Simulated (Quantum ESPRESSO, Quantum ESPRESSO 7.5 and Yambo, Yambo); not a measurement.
## Quasiparticle gap of Te2Mo (2H monolayer) in Yambo

How does a plane-wave GW calculation on Te2Mo (2H monolayer) run from the first input to the gap?

Calculated with Quantum ESPRESSO 7.5 and Yambo 5.3.0; PBE and many-body steps on it, plane waves.

**Experimental background.**

- Gap 1.352 ± 0.003 eV: free-particle direct gap at K; magneto-absorption of Rydberg excitons; 4 K; monolayer (exfoliated monolayer encapsulated in hBN; kappa assumed 4.4) (“Revealing exciton masses and dielectric properties of monolayer semiconductors with high magnetic fields”, 2019, pmc:6744484).

- Gap 1.175 eV: optical gap, A:1s exciton energy at zero field; optical transmission; 4 K; monolayer (exfoliated monolayer encapsulated in hBN) (“Revealing exciton masses and dielectric properties of monolayer semiconductors with high magnetic fields”, 2019, pmc:6744484).

- Gap 1.9 eV: quasiparticle gap from dI/dV spectrum; scanning tunneling spectroscopy; 9 K; monolayer (MBE-grown monolayer on HOPG, 1H domain) on HOPG (“Electronic Janus lattice and kagome-like bands in coloring-triangular MoTe2 monolayers”, 2023, pmc:10562484).

- Gap 1.1 eV: direct optical gap (A exciton) from PL; photoluminescence; 300 K; monolayer (exfoliated monolayer on 90 nm SiO2/Si) on SiO2/Si (“Direct versus indirect band gap emission and exciton-exciton annihilation in atomically thin molybdenum ditelluride (MoTe2)”, 2016, arxiv:1602.03071).

This is a report of a sequence of runs, with most program output left out.

## (1) The starting structure

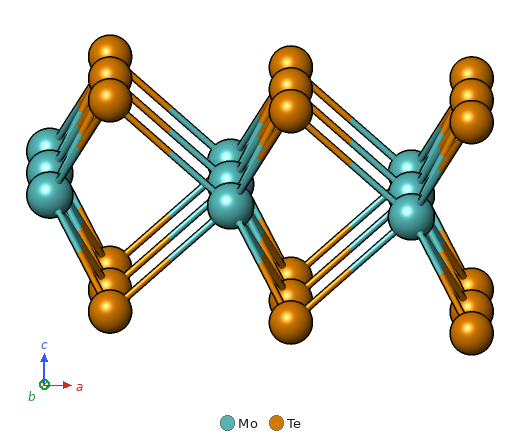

The cell as given, nearly edge on (molybdenum teal, tellurium orange). 3×3×1 cells are drawn.

The cell holds 3 atoms: 1 Mo and 2 Te. Its edges and angles: a = 3.560 Å, b = 3.560 Å, c = 17.000 Å, α = 90.0°, β = 90.0°, γ = 120.0°. Vacuum lies along c.

The structure was relaxed with PBE. The runs that relaxed it are not among those shown. Spin-orbit coupling is left out unless a step names it.

## (2) Ground state

This step: Quantum ESPRESSO 7.5; DFT, PBE, plane waves, norm-conserving pseudopotentials.

The ground-state density comes first.

The input, pw.in:

```
&control
  calculation = 'scf'
  prefix = 'x'
  outdir = 'o'
  pseudo_dir = 'pseudo'
/
&system
  ibrav = 0
  nat = 3
  ntyp = 2
  ecutwfc = 88.0
  nbnd = 36
  force_symmorphic = .true.
/
&electrons
  conv_thr = 1e-10
  electron_maxstep = 80
  mixing_beta = 0.5
/
ATOMIC_SPECIES
  Mo 95.95 Mo.upf
  Te 127.6 Te.upf
CELL_PARAMETERS angstrom
  3.5599694128 0.0000000003 0.0000000000
  -1.7799847067 3.0830239480 0.0000000000
  0.0000000000 0.0000000000 17.0000000000
ATOMIC_POSITIONS crystal
  Mo 0.3333333333 0.6666666667 0.5000000000
  Te 0.6666666667 0.3333333333 0.6065206655
  Te 0.6666666667 0.3333333333 0.3934793345
K_POINTS automatic
  12 12 1 0 0 0
```

Started as:

```console
$ OMP_NUM_THREADS=1 mpirun -n 8 pw.x -nk 8 -in pw.in > pw.out
```

Wall time 41 s (8 MPI ranks of Arm Neoverse V2, shared host); peak memory 1.5 GiB; 5.5 min of CPU time.

This step gave:

| Quantity | Value |
| --- | --- |
| total energy | -17178.5869 eV |
| gap | 1.071 eV |
| k of the valence top | 0.3333, 0.3333, 0 |
| k of the conduction bottom | 0.3333, 0.3333, 0 |
| least direct gap | 1.071 eV |

The gap is direct, at (0.333, 0.333, 0.000).

## (3) Bands along the symmetry lines

Levels along a band path, at the cheap level, show where the edges lie and whether the meshes to come will hold them.

The input, pw.in:

```
&control
  calculation = 'bands'
  prefix = 'x'
  outdir = 'o'
  pseudo_dir = 'pseudo'
/
&system
  ibrav = 0
  nat = 3
  ntyp = 2
  ecutwfc = 88.0
  nbnd = 37
  force_symmorphic = .true.
/
&electrons
  conv_thr = 1e-9
  electron_maxstep = 80
  diago_full_acc = .true.
  diago_thr_init = 5e-6
/
ATOMIC_SPECIES
  Mo 95.95 Mo.upf
  Te 127.6 Te.upf
CELL_PARAMETERS angstrom
  3.5599694128 0.0000000003 0.0000000000
  -1.7799847067 3.0830239480 0.0000000000
  0.0000000000 0.0000000000 17.0000000000
ATOMIC_POSITIONS crystal
  Mo 0.3333333333 0.6666666667 0.5000000000
  Te 0.6666666667 0.3333333333 0.6065206655
  Te 0.6666666667 0.3333333333 0.3934793345
K_POINTS crystal
  25
  0.00000000 0.00000000 0.00000000 1
  0.06250000 0.00000000 0.00000000 1
  0.12500000 0.00000000 0.00000000 1
  0.18750000 0.00000000 0.00000000 1
  0.25000000 0.00000000 0.00000000 1
  0.31250000 0.00000000 0.00000000 1
  0.37500000 0.00000000 0.00000000 1
  0.43750000 0.00000000 0.00000000 1
  0.50000000 0.00000000 0.00000000 1
  0.47916667 0.04166667 0.00000000 1
  0.45833333 0.08333333 0.00000000 1
  0.43750000 0.12500000 0.00000000 1
  0.41666666 0.16666666 0.00000000 1
  0.39583333 0.20833333 0.00000000 1
  0.37500000 0.25000000 0.00000000 1
  0.35416666 0.29166666 0.00000000 1
  0.33333333 0.33333333 0.00000000 1
  0.29166666 0.29166666 0.00000000 1
  0.25000000 0.25000000 0.00000000 1
  0.20833333 0.20833333 0.00000000 1
  0.16666666 0.16666666 0.00000000 1
  0.12500000 0.12500000 0.00000000 1
  0.08333333 0.08333333 0.00000000 1
  0.04166667 0.04166667 0.00000000 1
  0.00000000 0.00000000 0.00000000 1
```

Elapsed: 9.2 s, on 8 MPI ranks; peak memory 1.2 GiB.

Numbers from this step:

- gap: 1.071 eV
- k of the valence top: 0.3333, 0.3333, 0
- k of the conduction bottom: 0.3333, 0.3333, 0
- least direct gap: 1.071 eV

The gap is 1.071 eV, as in the run before at this level.

The electronic bands at the labelled points (eV, zero at the top of the highest filled band):

```
point  band 28  band 29  band 30  band 31  band 32  band 33  band 34  band 35
    Γ    -1.63    -0.87    -0.87    -0.45     3.02     3.02     3.28     3.28
    M    -2.26    -1.63    -0.73    -0.32     1.38     1.71     3.24     3.61
    K    -2.91    -2.90    -1.73     0.00     1.07     1.87     2.48     3.97
    Γ    -1.63    -0.87    -0.87    -0.45     3.02     3.02     3.28     3.28
```

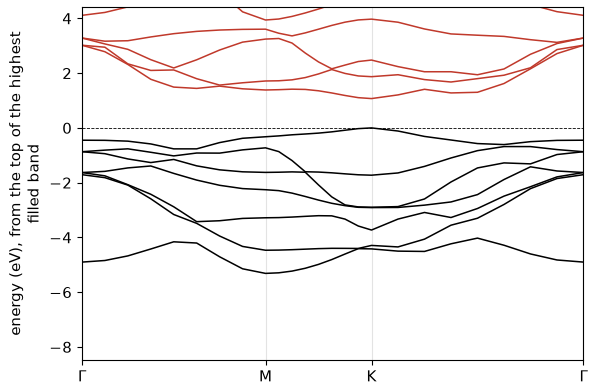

Electronic bands along the path; lines of filled and empty bands in two colours.

## (4) Empty states on the mesh, 6×6×1 mesh, 118 bands

The sums over transitions need many empty states on a uniform mesh; this step solves for them.

The input, pw.in:

```
&control
  calculation = 'nscf'
  prefix = 'x'
  outdir = 'o'
  pseudo_dir = 'pseudo'
/
&system
  ibrav = 0
  nat = 3
  ntyp = 2
  ecutwfc = 88.0
  nbnd = 118
  force_symmorphic = .true.
/
&electrons
  conv_thr = 1e-9
  electron_maxstep = 80
  diago_full_acc = .true.
  diago_thr_init = 5e-6
/
ATOMIC_SPECIES
  Mo 95.95 Mo.upf
  Te 127.6 Te.upf
CELL_PARAMETERS angstrom
  3.5599694128 0.0000000003 0.0000000000
  -1.7799847067 3.0830239480 0.0000000000
  0.0000000000 0.0000000000 17.0000000000
ATOMIC_POSITIONS crystal
  Mo 0.3333333333 0.6666666667 0.5000000000
  Te 0.6666666667 0.3333333333 0.6065206655
  Te 0.6666666667 0.3333333333 0.3934793345
K_POINTS automatic
  6 6 1 0 0 0
```

Started as:

```console
$ OMP_NUM_THREADS=1 mpirun -n 8 pw.x -nk 4 -in pw.in > pw.out
```

The job ended after 26 s (8 MPI ranks; peak memory 1.2 GiB; 3.5 min of CPU time).

This step gave:

```
gap                                                           : 1.071 eV
k of the valence top                                          : 0.3333, 0.3333, 0
k of the conduction bottom                                    : 0.3333, 0.3333, 0
least direct gap                                              : 1.071 eV
k points computed                                             : 7
lowest point of the top converged band, above the valence top : 32.00 eV
```

On this mesh the gap is 1.071 eV.

## (5) Conversion and set-up

This step: Yambo 5.3.0; conversion and set-up on PBE, plane waves, norm-conserving pseudopotentials.

The states are converted to the many-body program's format and the q mesh is built.

Started as:

```console
$ (cd o/x.save; p2y > p2y.log; mv SAVE ../..); yambo > setup.log
```

## (6) Screening and self-energy, 6×6×1 mesh, 118 bands, screening to 108.8 eV

G0W0 replaces the xc potential by the self-energy, built once from these orbitals. Only a window of levels is corrected, while the sums run over the empty bands that the input names.

This step: G0W0 on PBE, plane waves, norm-conserving pseudopotentials.

The input, gw1.in:

```
HF_and_locXC
gw0
dyson
ppa
em1d
rim_cut
rim_w
RandQpts= 3000000
RandGvec= 100 RL
CUTGeo= "slab z"
RandGvecW= 9 RL
EXXRLvcs= 88 Ry
VXCRLvcs= 352 Ry
Chimod= "HARTREE"
% BndsRnXp
 1 | 118 |
%
NGsBlkXp= 8 Ry
% LongDrXp
 1 | 1 | 0 |
%
% GbndRnge
 1 | 118 |
%
DysSolver= "n"
ExtendOut
PPAPntXp= 27.21138 eV
% QPkrange
 7 | 7 | 30 | 33 |
 1 | 1 | 30 | 33 |
%
```

Started as:

```console
$ OMP_NUM_THREADS=2 mpirun -n 4 yambo -F gw1.in -J gw1 -C gw1 > gw1.log
```

Numbers from this step:

```yaml
g0w0_gap_on_the_points_computed: 1.747 eV
starting_gap_on_the_mesh: 1.071 eV
k_of_the_valence_top: 0.3333, 0.3333, 0
k_of_the_conduction_bottom: 0.3333, 0.3333, 0
least_direct_g0w0_gap_on_the_computed_points: 1.747 eV
z_at_the_valence_top: 0.7210
z_at_the_conduction_bottom: 0.7147
```

The gap on the mesh goes from 1.07 eV to 1.75 eV, a correction of +0.68 eV.

Limits: finite bands, cutoff and mesh; no spin-orbit coupling. v1 is the top filled band, c1 the lowest empty one. The levels before and after the correction (eV, zero at the valence-band top of each column):

```
           conduction bottom  valence top
Kohn-Sham               1.07         0.00
     G0W0               1.75         0.00
```

```
                        level  energy (eV)
Kohn-Sham  (0.333 0.333 0) v2       -1.727
Kohn-Sham  (0.333 0.333 0) v1        0.000
Kohn-Sham  (0.333 0.333 0) c1        1.071
Kohn-Sham  (0.333 0.333 0) c2        1.871
     G0W0  (0.333 0.333 0) v2       -2.124
     G0W0  (0.333 0.333 0) v1        0.000
     G0W0  (0.333 0.333 0) c1        1.747
     G0W0  (0.333 0.333 0) c2        2.435
```

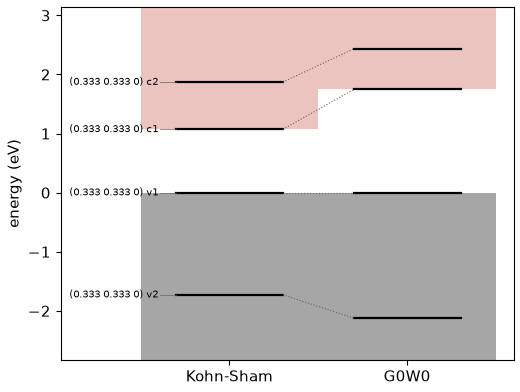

Levels before and after the correction. Shaded: valence and conduction bands.

## (7) Where the time went

Times are wall times on the hardware named with each run, good to a factor of about two.

```
                          step     time  memory (GiB)
                  ground state     41 s           1.5
bands along the symmetry lines    9.2 s           1.2
      empty states on the mesh     26 s           1.2
```

## (8) What came out

| Property | Result |
| --- | --- |
| PBE gap | 1.07 eV, direct |
| G0W0 gap on the mesh | 1.75 eV |
| GW settings | 6×6×1 mesh, 118 bands, screening to 108.8 eV, Godby-Needs plasmon pole |
| known limits | not at the basis limit; no spin-orbit coupling |

**Reading.** G0W0 moves the gap on the mesh from 1.07 eV to 1.75 eV (+0.68 eV), with Z of 0.72 and 0.71 at the edges. Only 2 of the mesh's irreducible points were corrected, so a valley elsewhere could overtake. The dearest step here is «screening and self-energy». Against experiment, by G0W0@PBE: the direct gap of 1.75 eV lies +0.39 eV from the measured 1.352 ± 0.003 eV (electronic, 4 K, encapsulated, 2019); the direct gap of 1.75 eV lies +0.57 eV from the measured 1.175 eV (exciton, 4 K, encapsulated, 2019); the gap of 1.75 eV lies −0.15 eV from the measured 1.9 eV (electronic, 9 K, on HOPG, 2023); the direct gap of 1.75 eV lies +0.65 eV from the measured 1.1 eV (exciton, 300 K, on SiO2/Si, 2016). An exciton line or allowed optical edge lies below the quasiparticle gap by the binding energy; a forbidden edge can push the onset above it. The computed sheet is free-standing; a substrate or cover screens it further and lowers both gap and binding, while the exciton line moves little. The calculation has static nuclei and no excitons; a measured gap holds zero-point and thermal motion, which mostly lowers it. With atoms this heavy the missing spin-orbit coupling can matter too. Bands and cutoff are finite, so the gap is not at the basis limit. The miss can reach some tenths of an eV and take either sign; the mesh is an error of its own. In the G0W0 run levels were corrected at 2 k points alone, so a gap called «on the mesh» is the least over those, and an edge elsewhere would be missed.

[Paths, hosts, dates, memory and timing lines, banners, echoed tables and standing remarks are left out of the program output.]

[Logs are printed without paths, hosts, clocks, repeated set-up lines and the standing remarks that a program may print on its own settings, such as how far it seeks lower states.]

[Runs of the session that timed out or met a known fault of the program may be left out.]

[Hosts, paths, dates, database ids (printed as entryN), source tags and the programs' standing remarks are cut or masked in the printed files.]
